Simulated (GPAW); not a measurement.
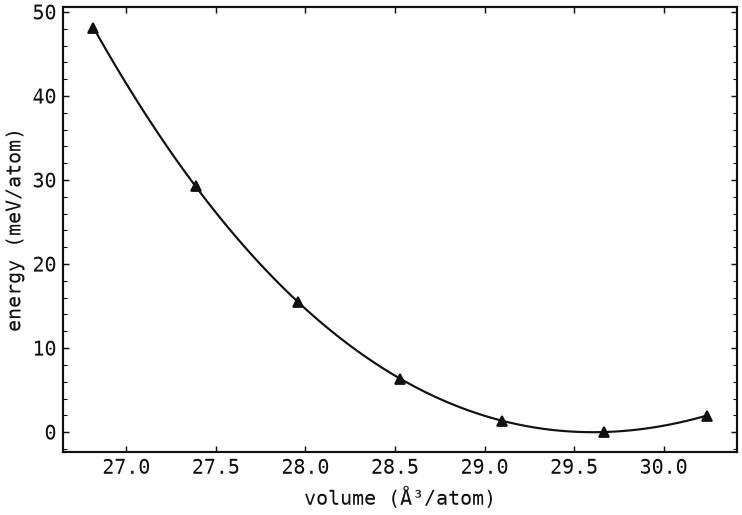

The picture above shows the energy against volume.

Computed with GPAW 26.7.0: PAW DFT in plane waves, on a grid or in atomic orbitals, no spin polarisation; energies at scaled volumes of the given cell, shape and fractions fixed, counted from the fit's minimum, third-order Birch-Murnaghan fit. Level: PBE.

> For which of these solids was it computed?
A. Ca, Fm-3m (No. 225)
B. InAs, P6_3mc (No. 186)
C. Ga, C2/c (No. 15)

B, InAs: energy from 0.03 meV/atom to 48.11 meV/atom, V0 29.61 Å³/atom, B0 48.5 GPa. The others give: Ca, energy from 0.18 meV/atom to 16.78 meV/atom, V0 42.38 Å³/atom, B0 17.3 GPa; Ga, energy from 0.04 meV/atom to 33.11 meV/atom, V0 19.22 Å³/atom, B0 51.1 GPa.

For Ga, limits of the calculation: shape and atomic fractions are frozen while scaling, which makes layered, chain and framework solids too stiff.

For InAs, limits of the calculation: grid eggbox errors; shape and atomic fractions are frozen while scaling, which makes layered, chain and framework solids too stiff.

Cost: 3 timed runs behind this (PBE equation of state) took 63 s to 9.2 min of wall time each, on one thread of various Arm Neoverse and Intel Xeon processors. The hosts were shared with other jobs, which can slow a run.
